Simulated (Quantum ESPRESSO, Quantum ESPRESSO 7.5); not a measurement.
## Ta(100) under a row of overlayers

Which overlayers raise and which lower the work function of Ta(100), and does electronegativity predict it?

Main program and level: Quantum ESPRESSO 7.5; plane-wave DFT, PBE, GBRV ultrasoft pseudopotentials.

**Measured values to reproduce.**

“Anisotropic work function of elemental crystals” (2019, arxiv:1902.07811) quotes from earlier work for Ta (clean (100) face): work function (clean (100) face) 4.1 eV.

Report form: the programs' logs are mostly left out.

### 1. The starting structure

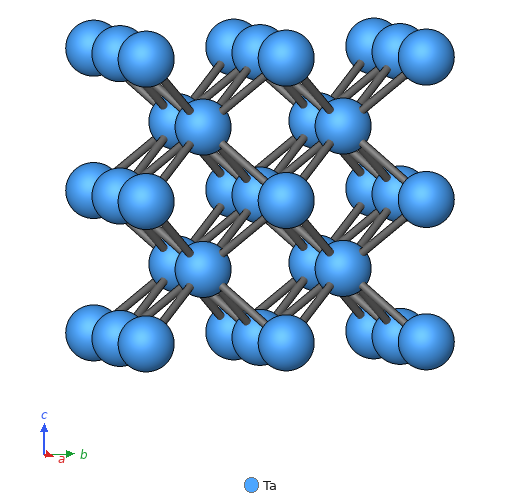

The starting structure, seen from the side, with the c axis up (tantalum blue). 2×2×1 cells are drawn. Some periodic images of atoms are drawn too.

The cell holds 5 atoms: 5 Ta. Its edges and angles: a = 3.310 Å, b = 3.310 Å, c = 22.620 Å, α = 90.0°, β = 90.0°, γ = 90.0°. It derives from Ta. Vacuum lies along c.

This is the clean slab. Each overlayer is one atom a surface cell, set on the top site and held there by symmetry.

### 2. Relaxing the ions, clean face, with nosym = False

A first try, with the settings that serve most slabs.

Contents of clean.relax.try.in:

```
&control
  prefix = 'clean.relax'
  outdir = './out'
  pseudo_dir = './pseudo'
  nstep = 40
  forc_conv_thr = 0.001
  calculation = 'relax'
/
&system
  ibrav = 0
  nat = 5
  ntyp = 1
  ecutwfc = 40
  ecutrho = 200
  occupations = 'smearing'
  smearing = 'mv'
  degauss = 0.02
/
&electrons
  conv_thr = 1e-07
  mixing_beta = 0.4
  electron_maxstep = 120
  mixing_mode = 'local-TF'
/
&ions
/
ATOMIC_SPECIES
  Ta  180.9479  ta_pbe_v1.uspp.F.UPF
CELL_PARAMETERS angstrom
  3.31000000000000 0.00000000000000 0.00000000000000
  0.00000000000000 3.31000000000000 0.00000000000000
  0.00000000000000 0.00000000000000 22.62000000000000
ATOMIC_POSITIONS crystal
  Ta  0.000000000000 0.000000000000 0.353669319187 0 0 0
  Ta  0.500000000000 0.500000000000 0.426834659593 0 0 0
  Ta  0.000000000000 0.000000000000 0.500000000000 0 0 0
  Ta  0.500000000000 0.500000000000 0.573165340407
  Ta  0.000000000000 0.000000000000 0.646330680813
K_POINTS automatic
  8 8 1 0 0 0
```

Command:

```console
$ OMP_NUM_THREADS=1 mpirun -n 4 pw.x -nk 4 -in clean.relax.try.in > clean.relax.try.out
```

Run time: 69 s. Hardware: 4 MPI ranks of Arm Neoverse V1, shared host; peak memory 0.87 GiB.

This try failed: “checkallsym (1): some of the original symmetry operations not satisfied”.

The message: “checkallsym (1): some of the original symmetry operations not satisfied”. The slab starts symmetric, and holding atoms on one side alone breaks that symmetry at the first step; without symmetry the check falls away, at the price of more k points.

### 3. Relaxing the ions, clean face

The run is repeated without symmetry.

The upper layers and the overlayer are relaxed in a plain periodic cell; the small field of the images is left in for this step. Atoms flagged 0 0 0 are held.

clean.relax.in is the input of step 2 with these lines changed:

```diff
@@ -17,2 +17,3 @@
   degauss = 0.02
+  nosym = .true.
 /
```

Command:

```console
$ OMP_NUM_THREADS=1 mpirun -n 4 pw.x -nk 4 -in clean.relax.in > clean.relax.out
```

Wall time 11 min (4 MPI ranks); peak memory 0.95 GiB; 45 min of CPU time.

Step by step:

```tsv
step	energy less that of the first step (eV)	largest force (eV/Å)
1	0.0000	1.4487
2	-0.0694	1.0699
3	-0.1213	0.7275
4	-0.1472	0.2855
5	-0.1493	0.2463
6	-0.1514	0.2186
7	-0.1541	0.1903
8	-0.1573	0.1496
9	-0.1607	0.0851
10	-0.1623	0.0038
11	-0.1623	0.0002
```

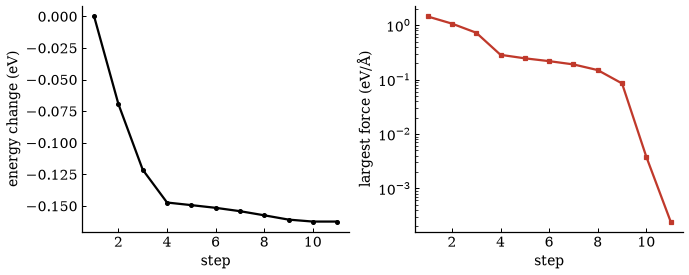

Energy and largest force along the relaxation.

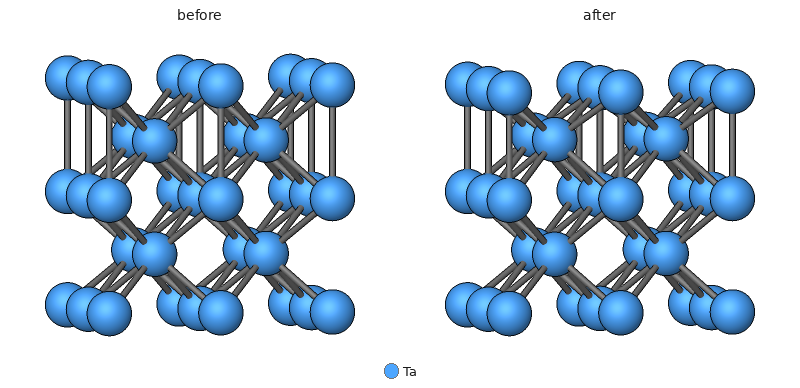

Before and after, at one scale.

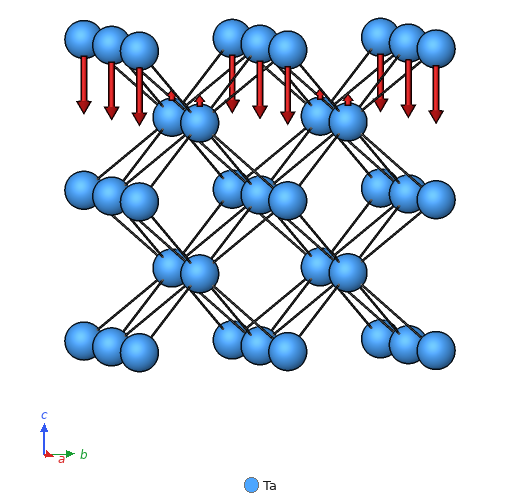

Displacements in the relaxation, exaggerated; the longest in the cell stands for 0.18 Å. 2×2×1 cells are drawn. Some periodic images of atoms are drawn too.

The atoms that moved most (Å):

```tsv
atom	dx	dy	dz	length
Ta5	0.000	0.000	-0.182	0.182
Ta4	0.000	0.000	0.038	0.038
```

The relaxed structure:

```cif
data_structure
_symmetry_space_group_name_H-M 'P 1'
_symmetry_Int_Tables_number 1
_cell_length_a 3.3100
_cell_length_b 3.3100
_cell_length_c 22.6200
_cell_angle_alpha 90.000
_cell_angle_beta 90.000
_cell_angle_gamma 90.000
_cell_volume 247.83
loop_
_atom_site_label
_atom_site_type_symbol
_atom_site_fract_x
_atom_site_fract_y
_atom_site_fract_z
_atom_site_occupancy
Ta1 Ta 0.00000 0.00000 0.35367 1
Ta2 Ta 0.50000 0.50000 0.42683 1
Ta3 Ta 0.00000 0.00000 0.50000 1
Ta4 Ta 0.50000 0.50000 0.57486 1
Ta5 Ta 0.00000 0.00000 0.63828 1
```

The relaxation lowers the energy by 32 meV an atom. On the free atoms the largest force ends at 0.000 eV/Å.

This step gave:

| Item | Value |
| --- | --- |
| free energy | -9648.2118 eV |
| Fermi energy | 4.586 eV |

### 4. Ground state, clean face

Open boundaries by another road: assume_isolated = 'esm' with bc1, the slab centred on z = 0.

Contents of clean.esm.in:

```
&control
  prefix = 'clean.esm'
  outdir = './out'
  pseudo_dir = './pseudo'
  calculation = 'scf'
  tprnfor = .true.
/
&system
  ibrav = 0
  nat = 5
  ntyp = 1
  ecutwfc = 40
  ecutrho = 200
  occupations = 'smearing'
  smearing = 'mv'
  degauss = 0.02
  assume_isolated = 'esm'
  esm_bc = 'bc1'
/
&electrons
  conv_thr = 1e-07
  mixing_beta = 0.4
  electron_maxstep = 120
  mixing_mode = 'local-TF'
/
ATOMIC_SPECIES
  Ta  180.9479  ta_pbe_v1.uspp.F.UPF
CELL_PARAMETERS angstrom
  3.31000000000000 0.00000000000000 0.00000000000000
  0.00000000000000 3.31000000000000 0.00000000000000
  0.00000000000000 0.00000000000000 22.62000000000000
ATOMIC_POSITIONS crystal
  Ta  0.000000000000 0.000000000000 -0.142306593950
  Ta  0.500000000000 0.500000000000 -0.069141253550
  Ta  0.000000000000 0.000000000000 0.004024086850
  Ta  0.499999990200 0.500000006500 0.078879751450
  Ta  -0.000000013100 0.000000008900 0.142306593950
K_POINTS automatic
  8 8 1 0 0 0
```

Command:

```console
$ OMP_NUM_THREADS=1 mpirun -n 4 pw.x -nk 4 -in clean.esm.in > clean.esm.out
```

Run time: 2.3 min. Hardware: 4 MPI ranks; peak memory 0.87 GiB.

Numbers from this step:

| Item | Value |
| --- | --- |
| free energy | -9648.2117 eV |
| Fermi energy | -3.865 eV |
| vacuum line at the lower end of the cell, over the Fermi level | 3.982 eV |
| vacuum line at the upper end of the cell, over the Fermi level | 3.749 eV |

The potential energy, planar mean oscillates, so the rows of the table below give means over windows of 2 Å about each position, cut where the curve ends. Its maxima inside the range that stand out by 2 % of the span (Å: eV): -1.6: -4.87, 0.1: -4.93, 1.7: -4.95. Its minima: -2.5: -6.15, -0.8: -6.16, 0.9: -5.81, 2.5: -8.03.

Electrostatic potential energy of an electron; zero at the Fermi level. Table of potential energy, planar mean by z; means over each step:

```tsv
z (Å)	potential energy, planar mean (eV)
-10	3.98
-8	3.98
-6	3.74
-4	-2.04
-2	-5.52
0	-5.54
2	-6.20
4	-2.04
6	3.53
8	3.74
10	3.75
```

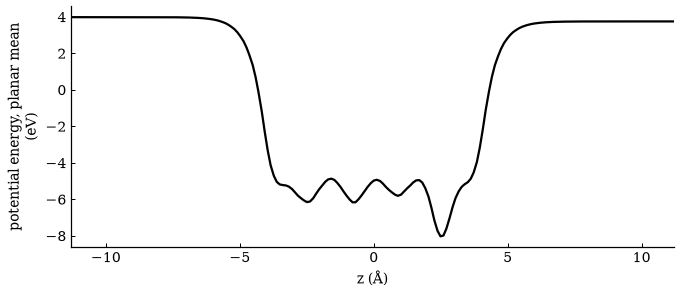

Potential energy, planar mean, plotted against z.

The vacuum levels are read from the outermost 0.7 Å of the cell on either side.

The run needed 49 iterations to bring the estimated error under 1e-07 Ry; the largest force on any atom, held or free, is 1.53 eV/Å.

Inside the slab this potential holds the local part of the pseudopotentials, which can be repulsive at the nuclei; only its value in the vacuum has a meaning of its own.

### 5. Projections on atomic orbitals, clean face

Projections on atomic orbitals tell which layers and orbitals hold the states near the zero of energy.

Contents of clean.pdos.in:

```
&projwfc
  prefix = 'clean.esm'
  outdir = './out'
  filpdos = 'clean.pdos'
  Emin = -11.865
  Emax = 0.135
  DeltaE = 0.1
  ngauss = 0
  degauss = 0.01
/
```

Command:

```console
$ OMP_NUM_THREADS=1 mpirun -n 4 projwfc.x -in clean.pdos.in > clean.pdos.out
```

Wall time 1.5 s (4 MPI ranks); peak memory 0.15 GiB.

Read from the output:

| Property | Result |
| --- | --- |
| spilling of the projection | 7.00e-4 |

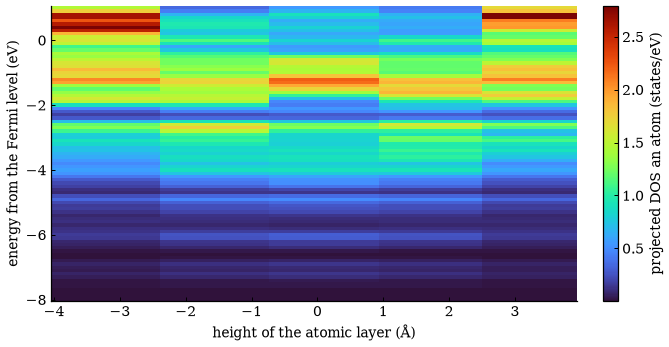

Projected DOS an atom over height of the atomic layer and energy from the Fermi level. Columns are the atomic layers from the bottom up.

The atomic orbitals miss 0.1 % of the occupied states; for empty states the projections can miss much more.

### 6. Relaxing the ions, N overlayer

System of this step: Ta(100), 5 layers, one monolayer of N on top sites. The cell holds 6 atoms: 5 Ta and 1 N. Its edges and angles: a = 3.310 Å, b = 3.310 Å, c = 25.620 Å, α = 90.0°, β = 90.0°, γ = 90.0°. It derives from Ta. Vacuum lies along c.

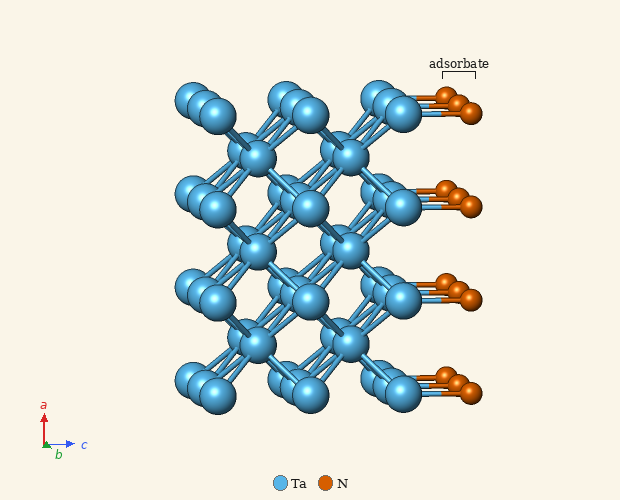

The cell of this step (tantalum blue, nitrogen orange). 3×2×1 cells are drawn. Some periodic images of atoms are drawn too.

Contents of N.relax.in:

```
&control
  prefix = 'N.relax'
  outdir = './out'
  pseudo_dir = './pseudo'
  nstep = 40
  forc_conv_thr = 0.001
  calculation = 'relax'
/
&system
  ibrav = 0
  nat = 6
  ntyp = 2
  ecutwfc = 40
  ecutrho = 200
  occupations = 'smearing'
  smearing = 'mv'
  degauss = 0.02
/
&electrons
  conv_thr = 1e-07
  mixing_beta = 0.4
  electron_maxstep = 120
  mixing_mode = 'local-TF'
/
&ions
/
ATOMIC_SPECIES
  Ta  180.9479  ta_pbe_v1.uspp.F.UPF
  N   14.0070  n_pbe_v1.2.uspp.F.UPF
CELL_PARAMETERS angstrom
  3.31000000000000 0.00000000000000 0.00000000000000
  0.00000000000000 3.31000000000000 0.00000000000000
  0.00000000000000 0.00000000000000 25.62000000000000
ATOMIC_POSITIONS crystal
  Ta  0.000000000000 0.000000000000 0.323965651835 0 0 0
  Ta  0.500000000000 0.500000000000 0.388563622170 0 0 0
  Ta  0.000000000000 0.000000000000 0.453161592506 0 0 0
  Ta  0.500000000000 0.500000000000 0.517759562842
  Ta  0.000000000000 0.000000000000 0.582357533177
  N   0.000000000000 0.000000000000 0.676424668228
K_POINTS automatic
  8 8 1 0 0 0
```

Command:

```console
$ OMP_NUM_THREADS=1 mpirun -n 4 pw.x -nk 4 -in N.relax.in > N.relax.out
```

Elapsed: 14 min, on 4 MPI ranks; peak memory 1 GiB; 54 min of CPU time.

The steps of the relaxation:

```tsv
step	energy less that of the first step (eV)	largest force (eV/Å)
1	0.0000	3.9692
2	-0.6503	4.3856
3	-1.3933	4.4465
4	-2.3007	2.1055
5	-1.8722	8.0502
6	-2.3640	0.6950
7	-2.3719	0.3837
8	-2.3758	0.3362
9	-2.3792	0.2310
10	-2.3817	0.0887
11	-2.3822	0.1183
12	-2.3829	0.1346
13	-2.3840	0.1433
14	-2.3856	0.1401
15	-2.3875	0.1127
16	-2.3886	0.0519
17	-2.3887	0.0274
18	-2.3887	0.0040
```

The atoms that moved most (Å):

```tsv
atom	dx	dy	dz	length
N6	0.000	0.000	-0.439	0.439
Ta5	0.000	0.000	0.214	0.214
Ta4	0.000	0.000	0.030	0.030
```

The relaxed structure:

```cif
data_structure
_symmetry_space_group_name_H-M 'P 1'
_symmetry_Int_Tables_number 1
_cell_length_a 3.3100
_cell_length_b 3.3100
_cell_length_c 25.6200
_cell_angle_alpha 90.000
_cell_angle_beta 90.000
_cell_angle_gamma 90.000
_cell_volume 280.70
loop_
_atom_site_label
_atom_site_type_symbol
_atom_site_fract_x
_atom_site_fract_y
_atom_site_fract_z
_atom_site_occupancy
Ta1 Ta 0.00000 0.00000 0.32397 1
Ta2 Ta 0.50000 0.50000 0.38856 1
Ta3 Ta 0.00000 0.00000 0.45316 1
Ta4 Ta 0.50000 0.50000 0.51892 1
Ta5 Ta 0.00000 0.00000 0.59070 1
N6 N 0.00000 0.00000 0.65930 1
```

The relaxation lowers the energy by 398 meV an atom. On the free atoms the largest force ends at 0.004 eV/Å.

Numbers from this step:

* free energy: -9920.4886 eV
* Fermi energy: 2.389 eV

### 7. Self-consistent run, N overlayer

Contents of N.esm.in:

```
&control
  prefix = 'N.esm'
  outdir = './out'
  pseudo_dir = './pseudo'
  calculation = 'scf'
  tprnfor = .true.
/
&system
  ibrav = 0
  nat = 6
  ntyp = 2
  ecutwfc = 40
  ecutrho = 200
  occupations = 'smearing'
  smearing = 'mv'
  degauss = 0.02
  assume_isolated = 'esm'
  esm_bc = 'bc1'
/
&electrons
  conv_thr = 1e-07
  mixing_beta = 0.4
  electron_maxstep = 120
  mixing_mode = 'local-TF'
/
ATOMIC_SPECIES
  Ta  180.9479  ta_pbe_v1.uspp.F.UPF
  N   14.0070  n_pbe_v1.2.uspp.F.UPF
CELL_PARAMETERS angstrom
  3.31000000000000 0.00000000000000 0.00000000000000
  0.00000000000000 3.31000000000000 0.00000000000000
  0.00000000000000 0.00000000000000 25.62000000000000
ATOMIC_POSITIONS crystal
  Ta  0.000000000000 0.000000000000 -0.167665957000
  Ta  0.500000000000 0.500000000000 -0.103067986600
  Ta  0.000000000000 0.000000000000 -0.038470016300
  Ta  0.500000000000 0.500000000000 0.027287000900
  Ta  0.000000000000 0.000000000000 0.099068848700
  N   0.000000000000 0.000000000000 0.167665957000
K_POINTS automatic
  8 8 1 0 0 0
```

Command:

```console
$ OMP_NUM_THREADS=1 mpirun -n 4 pw.x -nk 4 -in N.esm.in > N.esm.out
```

It took 2.6 min on 4 MPI ranks; peak memory 0.99 GiB; 11 min of CPU time.

This step gave:

| Item | Value |
| --- | --- |
| free energy | -9920.4463 eV |
| Fermi energy | -6.223 eV |
| vacuum line at the lower end of the cell, over the Fermi level | 3.997 eV |
| vacuum line at the upper end of the cell, over the Fermi level | 8.450 eV |

The potential energy, planar mean oscillates, so the rows of the table below give means over windows of 2 Å about each position, cut where the curve ends. Its maxima inside the range that stand out by 2 % of the span (Å: eV): -2.6: -4.96, -0.9: -4.83, 1.7: -4.30, 3.8: 2.72. Its minima: -3.5: -6.22, -1.8: -6.21, -0.1: -5.95, 2.3: -4.89, 4.3: -1.53.

Electrostatic potential energy of an electron; zero at the Fermi level. Table of potential energy, planar mean by z; means over each step:

```tsv
z (Å)	potential energy, planar mean (eV)
-12	4.00
-10	4.00
-8	3.96
-6	1.89
-4	-5.48
-2	-5.46
0	-5.38
2	-4.62
4	1.03
6	8.22
8	8.45
10	8.45
12	8.45
```

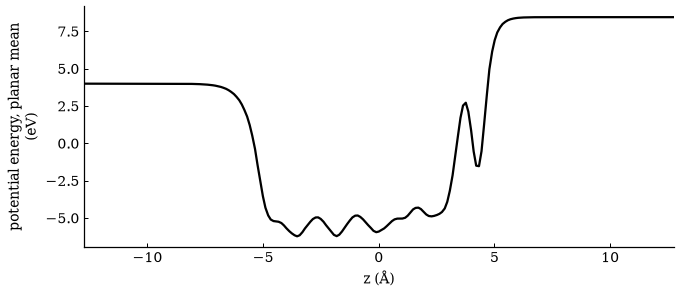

Potential energy, planar mean, plotted against z.

The covered face stands at 8.45 eV against 3.75 eV when clean.

Inside the slab this potential holds the local part of the pseudopotentials, which can be repulsive at the nuclei; only its value in the vacuum has a meaning of its own.

### 8. Projections on atomic orbitals, N overlayer

Contents of N.pdos.in:

```
&projwfc
  prefix = 'N.esm'
  outdir = './out'
  filpdos = 'N.pdos'
  Emin = -14.223
  Emax = -2.223
  DeltaE = 0.1
  ngauss = 0
  degauss = 0.01
/
```

Command:

```console
$ OMP_NUM_THREADS=1 mpirun -n 4 projwfc.x -in N.pdos.in > N.pdos.out
```

Run time: 1.7 s. Hardware: 4 MPI ranks; peak memory 0.16 GiB; 6.7 s of CPU time.

This step gave:

* spilling of the projection: 0.0011

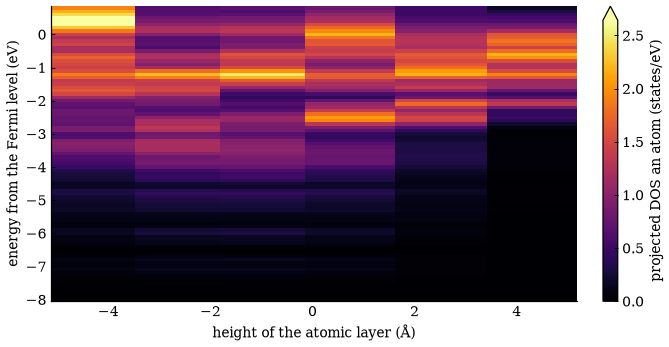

Projected DOS an atom over height of the atomic layer and energy from the Fermi level. Columns are the atomic layers from the bottom up.

The atomic orbitals miss 0.1 % of the occupied states; for empty states the projections can miss much more.

### 9. Relaxation with pw.x, P overlayer

System of this step: Ta(100), 5 layers, one monolayer of P on top sites. The cell holds 6 atoms: 5 Ta and 1 P. Cell: a = 3.310 Å, b = 3.310 Å, c = 25.620 Å, α = 90.0°, β = 90.0°, γ = 90.0°. It derives from Ta. Vacuum lies along c.

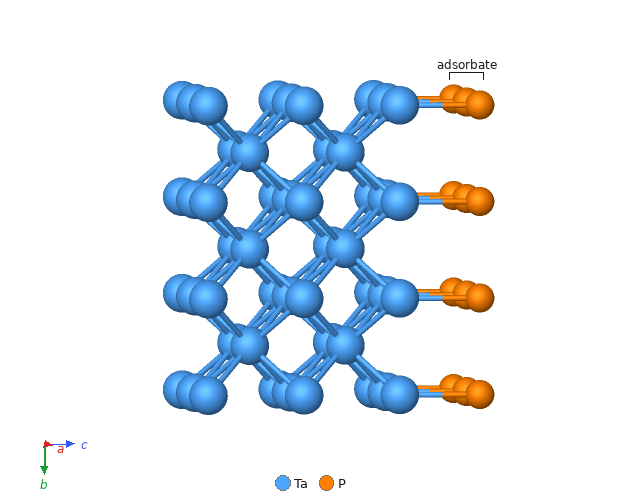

The cell of this step (tantalum blue, phosphorus orange). 2×3×1 cells are drawn. Some periodic images of atoms are drawn too.

Contents of P.relax.in:

```
&control
  prefix = 'P.relax'
  outdir = './out'
  pseudo_dir = './pseudo'
  nstep = 40
  forc_conv_thr = 0.001
  calculation = 'relax'
/
&system
  ibrav = 0
  nat = 6
  ntyp = 2
  ecutwfc = 40
  ecutrho = 200
  occupations = 'smearing'
  smearing = 'mv'
  degauss = 0.02
/
&electrons
  conv_thr = 1e-07
  mixing_beta = 0.4
  electron_maxstep = 120
  mixing_mode = 'local-TF'
/
&ions
/
ATOMIC_SPECIES
  Ta  180.9479  ta_pbe_v1.uspp.F.UPF
  P   30.9738  p_pbe_v1.5.uspp.F.UPF
CELL_PARAMETERS angstrom
  3.31000000000000 0.00000000000000 0.00000000000000
  0.00000000000000 3.31000000000000 0.00000000000000
  0.00000000000000 0.00000000000000 25.62000000000000
ATOMIC_POSITIONS crystal
  Ta  0.000000000000 0.000000000000 0.323965651835 0 0 0
  Ta  0.500000000000 0.500000000000 0.388563622170 0 0 0
  Ta  0.000000000000 0.000000000000 0.453161592506 0 0 0
  Ta  0.500000000000 0.500000000000 0.517759562842
  Ta  0.000000000000 0.000000000000 0.582357533177
  P   0.000000000000 0.000000000000 0.690476190476
K_POINTS automatic
  8 8 1 0 0 0
```

Command:

```console
$ OMP_NUM_THREADS=1 mpirun -n 4 pw.x -nk 4 -in P.relax.in > P.relax.out
```

It took 11 min on 4 MPI ranks; peak memory 1.1 GiB; 45 min of CPU time.

Step by step:

```tsv
step	energy less that of the first step (eV)	largest force (eV/Å)
1	0.0000	1.8249
2	-0.1139	1.7445
3	-0.2271	1.5687
4	-0.3574	1.0697
5	-0.4038	0.7963
6	-0.4165	0.2406
7	-0.4192	0.2005
8	-0.4220	0.1837
9	-0.4254	0.1499
10	-0.4289	0.1819
11	-0.4320	0.2958
12	-0.4345	0.3170
13	-0.4378	0.2785
14	-0.4418	0.1003
15	-0.4423	0.0281
16	-0.4424	0.0008
```

The atoms that moved most (Å):

```tsv
atom	dx	dy	dz	length
P6	0.000	0.000	-0.344	0.344
Ta5	0.000	0.000	0.023	0.023
Ta4	0.000	0.000	0.020	0.020
```

The relaxation lowers the energy by 74 meV an atom. On the free atoms the largest force ends at 0.001 eV/Å.

Numbers from this step:

* free energy: -9858.9033 eV
* Fermi energy: 3.563 eV

(Continued in part 2 of 2.)

[Logs are printed without paths, hosts, clocks, repeated set-up lines and the standing remarks that a program may print on its own settings, such as how far it seeks lower states.]

[Hosts, paths, dates, database ids (printed as entryN), source tags and the programs' standing remarks are cut or masked in the printed files.]

[Maps of the electrostatic potential energy from the unnamed code leave out the sawtooth potential of an applied field or a dipole correction, so their vacuum need not be flat; planar profiles and work functions include it.]
